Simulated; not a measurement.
## P (Cmce, 4 atoms in the cell): zone-centre modes under pressure

Aim: how do the optical modes of P (Cmce, 4 atoms in the cell) move with volume?

Main program and level: unnamed code; DFT PBEsol+D3(BJ), scalar-relativistic, plane waves, PAW; PAW set soft_1.

**What experiment says.**

For P, orthorhombic black phosphorus (A17) (earlier preparation with Au, Sn and SnI4), “Access and in situ Growth of Phosphorene-Precursor Black Phosphorus” (2014, arxiv:1406.7275) quotes earlier work: lattice constant a (a, Cmce setting, earlier report) 3.3164 ± 0.0001 Å [Earlier literature value quoted for comparison; sample form and measurement conditions …]; lattice constant b (b, Cmce setting, stacking direction, earlier report) 10.484 ± 0.002 Å [Earlier literature value quoted for comparison; sample form and measurement conditions …]; lattice constant c (c, Cmce setting, earlier report) 4.379 ± 0.001 Å [Earlier literature value quoted for comparison; sample form and measurement conditions …].

For P, orthorhombic black phosphorus (bulk crystal grown by vapour transport with SnI4/Sn mineralizer), “Revisiting the Growth of Black Phosphorus in Sn-I Assisted Reactions” (2019, pmc:6362402) gives, by Raman spectroscopy, 532 nm laser: Raman mode (A_g^1) about 361 cm⁻¹; Raman mode (A_g^2) about 466 cm⁻¹.

### 1. The structure

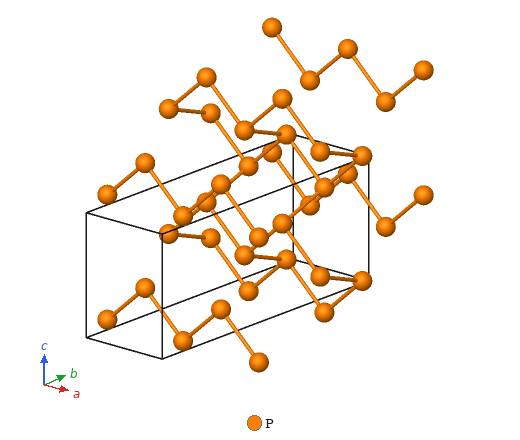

The starting structure, seen from a free direction (phosphorus orange). 2×1×2 cells are drawn. This picture shows the conventional cell, with its axes. Some periodic images of atoms are drawn too.

### 2. Relaxation

The cell and atoms are relaxed, since residual forces and stress would shift the frequencies.

The input, input.yaml:

```yaml
crystal:
  lattice:
    - [1.6582, -5.242, 0.0]
    - [1.6582, 5.242, 0.0]
    - [0.0, 0.0, 4.3793]
  atoms:
    - { symbol: P, position: [0.89838, 0.10162, 0.08068] }
    - { symbol: P, position: [0.60162, 0.39838, 0.58068] }
    - { symbol: P, position: [0.10162, 0.89838, 0.91932] }
    - { symbol: P, position: [0.39838, 0.60162, 0.41932] }
kpoints:
  mp_grid: { grid: [12, 12, 8] }
hamiltonian:
  xc: pbesol
  dispersion: d3bj
  pseudopotentials: { kind: paw, paw: { folder: soft_1 }, xc_functional: pbe }
scf:
  occupations: { method: gaussian, width: 0.01 }
output:
  forces: true
  stress: true
  eigenvalues: true
  write_density: true
  write_potential: true
  elf: true
  volumetric_format: npy
relax:
  adjacent_minimum: "off"
  f_tol: 0.005
  max_steps: 80
  cell: { stress_tol: 0.05 }
```

Command:

```console
$ dft run input.yaml --threads 4 --pin off --max-ram 16384MiB --backend cpu --events-out ev --progress --plain --runs-dir out
```

Numbers of over 12 decimals in the logs are rounded to 6 here.

The log of the run:

```text
Engine: dft, x86_64-unknown-linux-gnu
Pseudopotentials: kind: paw
Pseudopotential: P, paw, valence charge 5, recommended cutoff 420 eV (normal), soft_1/P.paw
Functional definition: PBEsol
  exchange = pbesol_x
  correlation = pbesol_c
Crystal: 4 atoms, lattice volume = 76.132 Å³
Basis set: ecut = 420 eV, 1491 PW (Γ), exchange–correlation on 80×80×60 points (8 copies of the dense FFT grid, shifted against one another)
Bands: 14, of which v1, the nominal top of the filled ones, is band 10 counted from 1 (9 counted from 0)
Symmetry: 8 space group operations
Space group: Cmce (ITA 64), of the structure as read, at distance tolerance 4.2e-5 Å
k-points: 215 of 1152
Non-local potential: P, projectors of the file, l = 0: 2, l = 1: 2, l = 2: 1
PAW form: soft (Blöchl's): semilocal exchange-correlation on the pseudo side does not see the compensation charge
PAW frozen core: P, regenerated for the run's functional, and the local potential with it (the file was generated under x = pbe(κ = 0.804, μ = 0.219515), c = pbe(β = 0.066725))
PAW one-centre angular grid: P, 110 points (default); XC on 64 Gauss nodes
Initial density: superposition of atomic densities (chi_scale 0.1, normalization cell)
Initial wavefunctions: pseudopotential atomic-orbital guess
Functional: x = pbesol(κ = 0.804, μ = 0.123457), c = pbesol(β = 0.046)
SCF iter   1: F=—  HF=-2961.507053 eV  |F-HF|=—  |Δ(HF+E_count)|=         —  Δρ=3.84e-2  dr2=7.10e-1  ethr=3.10e-3  ⟨swp⟩=8.1  Hψ=24345  notcnv=0
preconditioner: auto → none  [insulator: Δε(μ)=0.020 eV  Ē_g=8.962 eV  σ=0.010 eV  W_gap=0.50  n_scr=12 (ndim 8)  ℏωp=19.0 eV  f_vac=0.000  D(μ)=0.42/eV (n_scr^D=0)  ε∞_Penn≈5.5]
SCF iter   2: F=—  HF=-2961.340495 eV  |F-HF|=—  |Δ(HF+E_count)|=   1.67e-1  Δρ=1.76e-2  dr2=1.35e-1  ethr=3.10e-3  ⟨swp⟩=1.0  Hψ=4734  notcnv=0
SCF iter   3: F=—  HF=-2961.303696 eV  |F-HF|=—  |Δ(HF+E_count)|=   3.68e-2  Δρ=8.57e-4  dr2=5.95e-4  ethr=6.77e-4  ⟨swp⟩=2.6  Hψ=4920  notcnv=0
SCF iter   4: F=—  HF=-2961.303957 eV  |F-HF|=—  |Δ(HF+E_count)|=   2.62e-4  Δρ=3.87e-4  dr2=3.81e-4  ethr=2.97e-6  ⟨swp⟩=3.2  Hψ=7939  notcnv=0
SCF iter   5: F=—  HF=-2961.303852 eV  |F-HF|=—  |Δ(HF+E_count)|=   1.05e-4  Δρ=1.43e-4  dr2=8.49e-6  ethr=1.90e-6  ⟨swp⟩=2.0  Hψ=4493  notcnv=0
SCF iter   6: F=—  HF=-2961.303856 eV  |F-HF|=—  |Δ(HF+E_count)|=   3.72e-6  Δρ=2.57e-5  dr2=7.92e-7  ethr=4.25e-8  ⟨swp⟩=2.6  Hψ=5498  notcnv=0
SCF iter   7: F=-2961.303856 eV  HF=-2961.303856 eV  |F-HF|=5.95e-10  |Δ(HF+E_count)|=   1.13e-7  Δρ=5.60e-6  dr2=2.05e-8  ethr=5.00e-10  ⟨swp⟩=13.4  Hψ=28409  notcnv=0
SCF 1 converged in 7 iterations: F = -2961.303856 eV  dr2 = 2.05e-8
  greatest PAW one-centre occupation: 0.804 electrons in one spin orbital (limit 2), on the P atom at site 3 (counted from 0), in its partial waves of l = 0
relax step   1: F+E_penalty+E_count = -2961.30385579 eV  Δ(F+E_penalty+E_count) = +0.000e0 eV  max|allowed force component| = 8.897e-2 eV/Å  Δτ_max = 0.0000 Å  P = -3.424 GPa  Ω = 76.132 Å³  (7 SCF iters, dr2 threshold 1.00e-7 eV, accepted)
Crystal: 4 atoms, lattice volume = 68.098 Å³
Basis set: ecut = 420 eV, 1347 PW (Γ), exchange–correlation on 80×80×60 points (8 copies of the dense FFT grid, shifted against one another)
Initial density: handed on by an earlier stage of this run
Initial wavefunctions: those handed on with the density
iter 1 solved again at ethr=1.42e-4 eV; its pass at ethr=3.10e-3 eV (dr2=2.84e-2 eV) is discarded
SCF iter   1: F=—  HF=-2961.434921 eV  |F-HF|=—  |Δ(HF+E_count)|=         —  Δρ=7.69e-3  dr2=2.89e-2  ethr=1.42e-4  ⟨swp⟩=1.8  Hψ=27512  notcnv=0
preconditioner: auto → none  [insulator: Δε(μ)=0.052 eV  Ē_g=9.105 eV  σ=0.010 eV  W_gap=0.53  n_scr=12 (ndim 8)  ℏωp=20.1 eV  f_vac=0.000  D(μ)=0.44/eV (n_scr^D=0)  ε∞_Penn≈5.9]
SCF iter   2: F=—  HF=-2961.426600 eV  |F-HF|=—  |Δ(HF+E_count)|=   8.32e-3  Δρ=3.34e-3  dr2=3.92e-3  ethr=1.42e-4  ⟨swp⟩=3.0  Hψ=5779  notcnv=0
SCF iter   3: F=—  HF=-2961.426003 eV  |F-HF|=—  |Δ(HF+E_count)|=   5.97e-4  Δρ=8.19e-4  dr2=5.32e-4  ethr=1.96e-5  ⟨swp⟩=3.3  Hψ=5600  notcnv=0
SCF iter   4: F=—  HF=-2961.425937 eV  |F-HF|=—  |Δ(HF+E_count)|=   6.62e-5  Δρ=3.14e-4  dr2=1.46e-4  ethr=2.66e-6  ⟨swp⟩=2.4  Hψ=5510  notcnv=0
SCF iter   5: F=—  HF=-2961.425902 eV  |F-HF|=—  |Δ(HF+E_count)|=   3.51e-5  Δρ=8.47e-5  dr2=2.75e-6  ethr=7.28e-7  ⟨swp⟩=2.0  Hψ=4466  notcnv=0
SCF iter   6: F=-2961.425902 eV  HF=-2961.425902 eV  |F-HF|=3.11e-8  |Δ(HF+E_count)|=   1.12e-7  Δρ=9.16e-6  dr2=6.35e-8  ethr=2.00e-9  ⟨swp⟩=13.8  Hψ=28374  notcnv=0
SCF 2 converged in 6 iterations: F = -2961.425902 eV  dr2 = 6.35e-8
  greatest PAW one-centre occupation: 0.806 electrons in one spin orbital (limit 2), on the P atom at site 3 (counted from 0), in its partial waves of l = 0
relax step   2: F+E_penalty+E_count = -2961.42590174 eV  Δ(F+E_penalty+E_count) = -1.220e-1 eV  max|allowed force component| = 1.011e-1 eV/Å  Δτ_max = 0.0810 Å  P = -0.369 GPa  Ω = 68.098 Å³  energy of the carried Pulay correction = +4.937e-4 eV  (6 SCF iters, dr2 threshold 4.00e-7 eV, accepted)
Crystal: 4 atoms, lattice volume = 64.866 Å³
Basis set: ecut = 420 eV, 1273 PW (Γ), exchange–correlation on 80×80×60 points (8 copies of the dense FFT grid, shifted against one another)
iter 1 solved again at ethr=2.20e-5 eV; its pass at ethr=3.10e-3 eV (dr2=4.41e-3 eV) is discarded
SCF iter   1: F=—  HF=-2961.457078 eV  |F-HF|=—  |Δ(HF+E_count)|=         —  Δρ=3.76e-3  dr2=4.58e-3  ethr=2.20e-5  ⟨swp⟩=3.4  Hψ=29373  notcnv=0
preconditioner: auto → none  [insulator: Δε(μ)=0.018 eV  Ē_g=9.202 eV  σ=0.010 eV  W_gap=0.67  n_scr=12 (ndim 8)  ℏωp=20.6 eV  f_vac=0.000  D(μ)=0.78/eV (n_scr^D=2)  ε∞_Penn≈6.0]
SCF iter   2: F=—  HF=-2961.456343 eV  |F-HF|=—  |Δ(HF+E_count)|=   7.35e-4  Δρ=1.77e-3  dr2=9.52e-4  ethr=2.20e-5  ⟨swp⟩=1.8  Hψ=3447  notcnv=0
SCF iter   3: F=—  HF=-2961.456271 eV  |F-HF|=—  |Δ(HF+E_count)|=   7.20e-5  Δρ=1.84e-4  dr2=6.56e-5  ethr=4.76e-6  ⟨swp⟩=3.0  Hψ=5946  notcnv=0
SCF iter   4: F=—  HF=-2961.456246 eV  |F-HF|=—  |Δ(HF+E_count)|=   2.52e-5  Δρ=9.77e-5  dr2=7.91e-6  ethr=3.28e-7  ⟨swp⟩=2.0  Hψ=4501  notcnv=0
iter 5 did not close the SCF: its close was put off for the readings that it lacked (scf_convergence_deferred on its scf_iter line)
SCF iter   5: F=-2961.456244 eV  HF=-2961.456244 eV  |F-HF|=4.81e-8  |Δ(HF+E_count)|=   1.67e-6  Δρ=2.06e-5  dr2=1.81e-7  ethr=3.96e-8  ⟨swp⟩=2.3  Hψ=4654  notcnv=0
SCF iter   6: F=-2961.456244 eV  HF=-2961.456244 eV  |F-HF|=2.25e-10  |Δ(HF+E_count)|=   1.38e-9  Δρ=3.56e-6  dr2=4.56e-9  ethr=9.06e-10  ⟨swp⟩=9.2  Hψ=25418  notcnv=0
SCF 3 converged in 6 iterations: F = -2961.456244 eV  dr2 = 4.56e-9
relax step   3: F+E_penalty+E_count = -2961.45624439 eV  Δ(F+E_penalty+E_count) = -3.034e-2 eV  max|allowed force component| = 1.379e-1 eV/Å  Δτ_max = 0.0371 Å  P = +1.020 GPa  Ω = 64.866 Å³  energy of the carried Pulay correction = +7.083e-4 eV  (6 SCF iters, dr2 threshold 4.00e-7 eV, accepted)
[...]
relax step   4: F+E_penalty+E_count = -2961.48217553 eV  Δ(F+E_penalty+E_count) = -2.593e-2 eV  max|allowed force component| = 2.371e-1 eV/Å  Δτ_max = 0.0330 Å  P = +1.646 GPa  Ω = 63.184 Å³  energy of the carried Pulay correction = +8.239e-4 eV  (6 SCF iters, dr2 threshold 4.00e-7 eV, accepted)
[...]
relax step   5: F+E_penalty+E_count = -2961.46870006 eV  Δ(F+E_penalty+E_count) = +1.348e-2 eV  max|allowed force component| = 3.151e-1 eV/Å  Δτ_max = 0.0513 Å  P = -1.945 GPa  Ω = 62.730 Å³  energy of the carried Pulay correction = +8.556e-4 eV  (6 SCF iters, dr2 threshold 4.00e-7 eV, rejected (line search))
[...]
relax step   6: F+E_penalty+E_count = -2961.49038595 eV  Δ(F+E_penalty+E_count) = -8.210e-3 eV  max|allowed force component| = 3.183e-2 eV/Å  Δτ_max = 0.0148 Å  P = -0.409 GPa  Ω = 63.834 Å³  energy of the carried Pulay correction = +7.789e-4 eV  (8 SCF iters, accepted)
[...]
relax step   7: F+E_penalty+E_count = -2961.49073846 eV  Δ(F+E_penalty+E_count) = -3.525e-4 eV  max|allowed force component| = 1.032e-2 eV/Å  Δτ_max = 0.0080 Å  P = +0.069 GPa  Ω = 63.114 Å³  energy of the carried Pulay correction = +8.288e-4 eV  (6 SCF iters, dr2 threshold 4.00e-7 eV, accepted)
[...]
relax step   8: F+E_penalty+E_count = -2961.49108306 eV  Δ(F+E_penalty+E_count) = -3.446e-4 eV  max|allowed force component| = 3.606e-4 eV/Å  Δτ_max = 0.0042 Å  P = +0.020 GPa  Ω = 63.362 Å³  energy of the carried Pulay correction = +8.115e-4 eV  (6 SCF iters, dr2 threshold 1.38e-7 eV, accepted)
[...]
relax step   9: F+E_penalty+E_count = -2961.49108609 eV  Δ(F+E_penalty+E_count) = -3.026e-6 eV  max|allowed force component| = 5.175e-4 eV/Å  Δτ_max = 0.0008 Å  P = -0.004 GPa  Ω = 63.400 Å³  energy of the carried Pulay correction = +8.089e-4 eV  (6 SCF iters, accepted)
Basis set: ecut = 420 eV, 1245 PW (Γ), exchange–correlation on 72×72×54 points (8 copies of the dense FFT grid, shifted against one another)
Initial wavefunctions: pseudopotential atomic-orbital guess (no wavefunctions were taken with the density)
iter 1 solved again at ethr=4.54e-7 eV; its pass at ethr=3.10e-3 eV (dr2=9.08e-5 eV) is discarded
SCF iter   1: F=—  HF=-2961.490624 eV  |F-HF|=—  |Δ(HF+E_count)|=         —  Δρ=4.68e-5  dr2=1.10e-7  ethr=4.54e-7  ⟨swp⟩=3.6  Hψ=33957  notcnv=0
eigensolver tolerance schedule: the retry pair's looser diagonalisation over-reported the residual by 825.60 of it (diagonalisation noise at 0.14 of the residual, at the tolerance the schedule requests for it); recorded, not acted on — ethr = c·dr2/N_el stays at c = 1.0e-1
preconditioner: auto → none  [insulator: Δε(μ)=0.084 eV  Ē_g=9.224 eV  σ=0.010 eV  W_gap=1.00  n_scr=12 (ndim 8)  ℏωp=20.9 eV  f_vac=0.000  D(μ)=0.00/eV (n_scr^D=0)  ε∞_Penn≈6.1]
SCF iter   2: F=—  HF=-2961.490625 eV  |F-HF|=—  |Δ(HF+E_count)|=   8.56e-7  Δρ=2.36e-5  dr2=2.81e-8  ethr=5.49e-10  ⟨swp⟩=3.2  Hψ=6150  notcnv=0
SCF iter   3: F=—  HF=-2961.490625 eV  |F-HF|=—  |Δ(HF+E_count)|=   2.22e-7  Δρ=9.16e-7  dr2=1.87e-9  ethr=1.41e-10  ⟨swp⟩=2.5  Hψ=4830  notcnv=0
SCF iter   4: F=—  HF=-2961.490625 eV  |F-HF|=—  |Δ(HF+E_count)|=  5.11e-10  Δρ=2.69e-7  dr2=4.60e-11  ethr=9.33e-12  ⟨swp⟩=2.0  Hψ=4448  notcnv=0
iter 5 did not close the SCF: its close was put off for the readings that it lacked (scf_convergence_deferred on its scf_iter line)
SCF iter   5: F=-2961.490625 eV  HF=-2961.490625 eV  |F-HF|=1.82e-12  |Δ(HF+E_count)|=  6.37e-12  Δρ=1.15e-7  dr2=3.48e-12  ethr=1.00e-12  ⟨swp⟩=2.2  Hψ=4038  notcnv=0
SCF iter   6: F=-2961.490625 eV  HF=-2961.490625 eV  |F-HF|=4.55e-13  |Δ(HF+E_count)|=  9.09e-13  Δρ=1.61e-8  dr2=7.19e-14  ethr=1.00e-12  ⟨swp⟩=5.7  Hψ=16017  notcnv=0
SCF 10 converged in 6 iterations: F = -2961.490625 eV  dr2 = 7.19e-14
relax step  10: F+E_penalty+E_count = -2961.49062510 eV  Δ(F+E_penalty+E_count) = +4.610e-4 eV  max|allowed force component| = 4.675e-4 eV/Å  Δτ_max = 0.0000 Å  P = -0.007 GPa  Ω = 63.400 Å³  stress off target by 2.36e-2 GPa  SCF on the basis re-selected at this cell (its energy is not comparable with the rows above)  (6 SCF iters)
basis re-selected at this cell: Δ(F+E_penalty+E_count) = +4.610e-4 eV, ΔP = -0.003 GPa vs the last step (what re-selecting the basis moved, of the pressure what is left beyond the Pulay correction that the steps carried, after the strain that the cell walked since its last selection, with what the two solves' SCF thresholds leave and, on support functions, any second-order correction that the steps lacked; it is no measure of the basis error at this ecutwfc). The dense FFT grid was sized anew with the basis: this SCF ran on 36×36×27 points, the steps before it on 40×40×30, so part of this shift can come from that change (see relax.cell in the input reference). [rest of the remark cut]
SCF converged after 6 iterations
Free energy (F): -2961.490625 eV
Harris-Foulkes:  -2961.490625 eV  (|F-HF|=4.55e-13)
Internal energy: -2961.490625 eV  (E = F + TS)
E sigma→0 (E₀):  -2961.490625 eV
Fermi energy:    9.823779 eV
--- Per-component energies (eV) ---
  E_band       = 59.637345
  E_kinetic    = 277.739316
  E_local      = -150.693434  (includes V_loc(G=0)·N_el)
  E_nonlocal   = 130.585938
  E_hartree    = 39.722203
  E_xc         = -290.482168
  E_vxc        = -246.750657  (∫ρ·V_xc dr)
  E_paw        = -2172.666788  (= ΣΔE_a)
  E_vpaw       = -30.688222  (= ΣTr[D̂ρ^β])
  E_aug_tail   = -0.000001  (compensation charges beyond the density's cutoff)
  E_ewald      = -794.454289
  E_disp       = -1.425785  (pairwise vdW)
  E_core_change = 0.184385  (= ΣΔE_core)
  E_smearing   = -0.000000  (= −TS)
  E_closure    = -0.000000  (closes the sum)
  Σ components = -2961.490625   (vs F -2961.490625, Δ=0.00e0)
--- Forces (eV/Å), atoms counted from 1 ---
  atom   1  P      0.00000000    -0.00046754    -0.00020861
  atom   2  P      0.00000000     0.00046754    -0.00020861
  atom   3  P     -0.00000000     0.00046754     0.00020861
  atom   4  P     -0.00000000    -0.00046754     0.00020861
  max |Σ_I F_I| component: 0.00e0 eV/Å
--- Stress (GPa, compression-positive) ---
       -0.015224      -0.000000       0.000000
       -0.000000       0.018960       0.000000
        0.000000       0.000000      -0.023551
  P = ⅓ Tr σ = -0.0066 GPa (-0.066 kbar)
--- Band table (eV; the first three rows and the last of 215) ---
  k-point 0: bands = [... 6 lower, 6.3262, 6.7832, 7.0533, 8.6498, 11.1340, 11.5803, 11.6536, 14.0580]
  k-point 1: bands = [... 6 lower, 5.5566, 6.8488, 8.1473, 8.2194, 10.9840, 11.7514, 12.4720, 13.2059]
  k-point 2: bands = [... 6 lower, 5.8865, 6.9967, 7.5068, 9.3845, 11.5125, 11.5376, 11.9671, 13.1217]
  k-point 214: bands = [... 6 lower, 7.5449, 7.5449, 8.9574, 8.9574, 10.8304, 10.8304, 11.9923, 11.9923]
--- Relaxed structure (9 steps of the walk, 8 accepted, 1 SCFs on fresh bases) ---
  F+E_penalty+E_count = -2961.49062510 eV   max|allowed force component| = 4.675e-4 eV/Å   (the final SCF, on the basis selected at the relaxed cell)
  cell:  # Å, volume = 63.3995 Å³
    - [1.672174, -4.953026, 5.271308397177939e-17]
    - [1.672174, 4.953026, -5.27130839717794e-17]
    - [0, -4.4037849797331836e-17, 3.827401]
  atoms:
    - { symbol: P, position: [0.888764, 0.111236, 0.056542] }
    - { symbol: P, position: [0.611236, 0.388764, 0.556542] }
    - { symbol: P, position: [0.111236, 0.888764, 0.943458] }
    - { symbol: P, position: [0.388764, 0.611236, 0.443458] }
```

Wall time 24 s (4 threads of Intel Xeon Platinum 8488C (Sapphire Rapids), shared host); peak memory 0.6 GiB.

Relaxation path:

| step | energy less that of the first step (eV) | largest force component (eV/Å) | pressure (GPa) | volume (Å³) |
| --- | --- | --- | --- | --- |
| 1 | 0.0000 | 0.0890 | -3.42 | 76.13 |
| 2 | -0.1220 | 0.1011 | -0.37 | 68.10 |
| 3 | -0.1524 | 0.1379 | 1.02 | 64.87 |
| 4 | -0.1783 | 0.2371 | 1.65 | 63.18 |
| 5 | -0.1648 | 0.3151 | -1.94 | 62.73 |
| 6 | -0.1865 | 0.0318 | -0.41 | 63.83 |
| 7 | -0.1869 | 0.0103 | 0.07 | 63.11 |
| 8 | -0.1872 | 0.0004 | 0.02 | 63.36 |
| 9 | -0.1872 | 0.0005 | 0.00 | 63.40 |
| 10* | -0.1868 | 0.0005 | -0.01 | 63.40 |

Relaxation steps marked * repeat the geometry before them on a plane-wave basis chosen anew for their cell, so energy and pressure can jump there. Relaxation step 5 was tried and not accepted.

The run keeps the 8 symmetry operations that it works with, so distortions that break them were not tested.

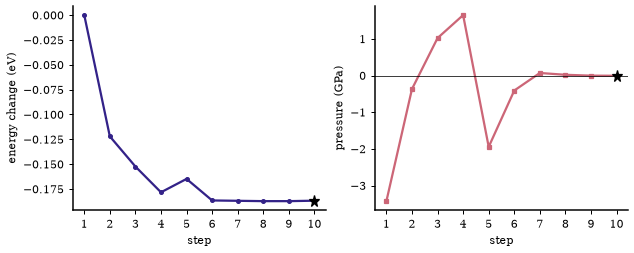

Energy and pressure along the relaxation. Stars mark steps on a basis chosen anew.

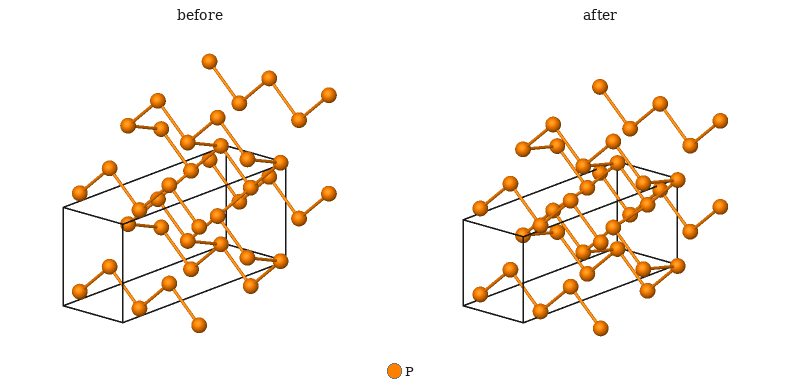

Before and after, at one scale.

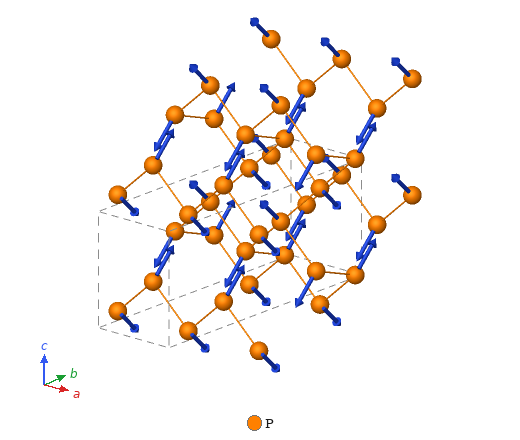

Displacements in the relaxation, exaggerated, measured against the changing cell; the longest in the cell stands for 0.13 Å. 2×1×2 conventional cells are drawn. Some periodic images of atoms are drawn too.

| cell as run | before | after | change |
| --- | --- | --- | --- |
| a (Å) | 5.498 | 5.228 | -4.9 % |
| b (Å) | 5.498 | 5.228 | -4.9 % |
| c (Å) | 4.379 | 3.827 | -12.6 % |
| γ (°) | 144.89 | 142.69 | -1.5 % |
| volume (Å³/atom) | 19.03 | 15.85 | -16.7 % |

The atoms that moved most (Å, as changes of fractional coordinates times the final cell):

| atom | dx | dy | dz | length |
| --- | --- | --- | --- | --- |
| P1 | 0.000 | 0.095 | -0.092 | 0.133 |
| P4 | 0.000 | 0.095 | 0.092 | 0.133 |
| P3 | 0.000 | -0.095 | 0.092 | 0.133 |
| P2 | 0.000 | -0.095 | -0.092 | 0.133 |

Numbers from this step:

* pressure: -0.006605 GPa
* gap on the k-mesh: 0 eV
* volume per atom: 15.85 Å³

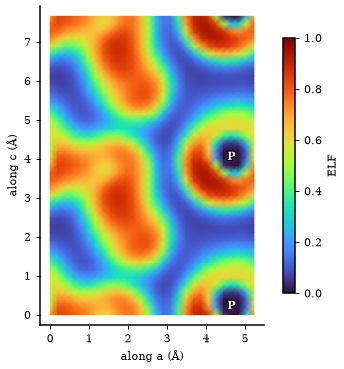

ELF in the ac plane of the cell as run, not the conventional one, at fractional y = 0.111, with atoms of P within 0.2 Å of it. It is the smooth field of the valence electrons, not physical close to the nuclei.

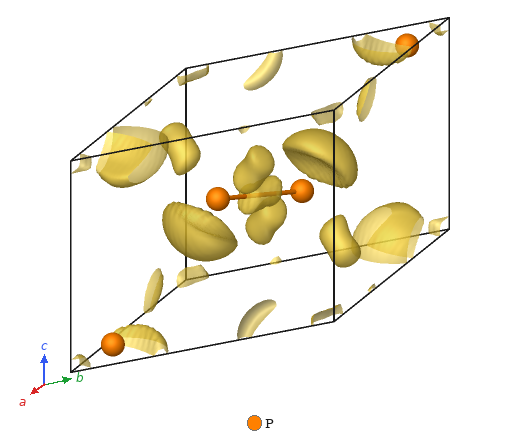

Surface of ELF = 0.85. Drawn on the cell as run, not the conventional one. Bonds to atoms that aren't drawn are left out.

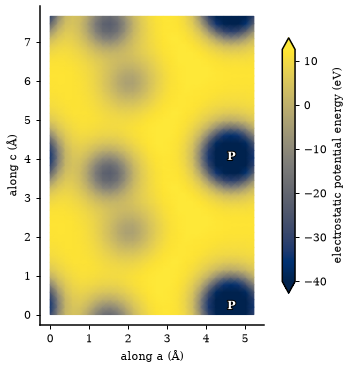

Electrostatic potential energy in the ac plane of the cell as run, not the conventional one, at fractional y = 0.111, with atoms of P within 0.2 Å of it. With pseudopotentials it is smooth inside the atoms' cores, unlike the true potential.

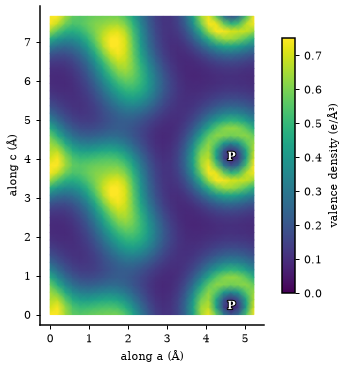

Valence density in the ac plane of the cell as run, not the conventional one, at fractional y = 0.111, with atoms of P within 0.2 Å of it. It is the smooth field of the valence electrons, not physical close to the nuclei.

In this step the volume went from 19.03 to 15.85 Å³/atom.

[end of part 1 of 3]

[Logs are printed without paths, hosts, clocks, repeated set-up lines and the standing remarks that a program may print on its own settings, such as how far it seeks lower states.]

[Hosts, paths, dates, database ids (printed as entryN), source tags and the programs' standing remarks are cut or masked in the printed files.]
